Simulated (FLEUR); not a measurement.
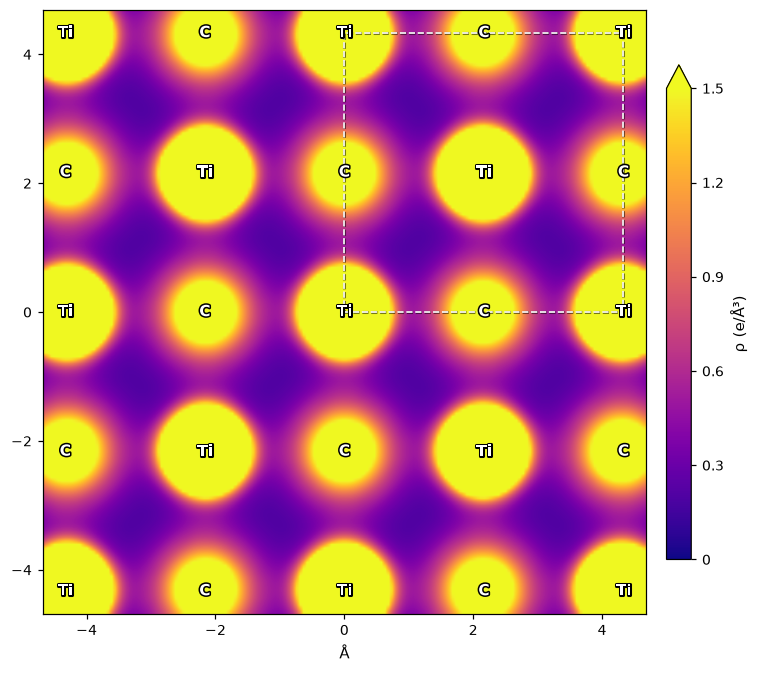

The picture shows: TiC. Electron density on the (001) plane of the conventional cell.

Space group Fm-3m; a structure from a database of computed crystals, not necessarily the ambient phase.

All numbers below come from FLEUR Kohn-Sham DFT of a periodic cell, Xalpha, all-electron in FLEUR.

```
Ti C
1.0
     4.33144    0.00000    0.00000
     0.00000    4.33144    0.00000
     0.00000    0.00000    4.33144
Ti C
4 4
Direct
  0.00000 0.00000 0.00000
  0.50000 0.50000 0.00000
  0.50000 0.00000 0.50000
  0.00000 0.50000 0.50000
  0.50000 0.00000 0.00000
  0.00000 0.50000 0.00000
  0.00000 0.00000 0.50000
  0.50000 0.50000 0.50000
```

Q: Describe what can be read from this map.

A: The section cuts through Ti and C sites. Ti–C (2.17 Å): the density is about 0.51 e/Å³ at the midpoint. Between the atoms the lowest density in this plane is 0.21 e/Å³.

Run time: the Xalpha band structure behind this (2 atoms in its input) took 11 s on one thread of AMD EPYC 9R14 (Zen 4). Command: `inpgen -f crystal.txt -profile fastHighL; fleur; fleur (bands)`. The host was shared, so the time is rough.
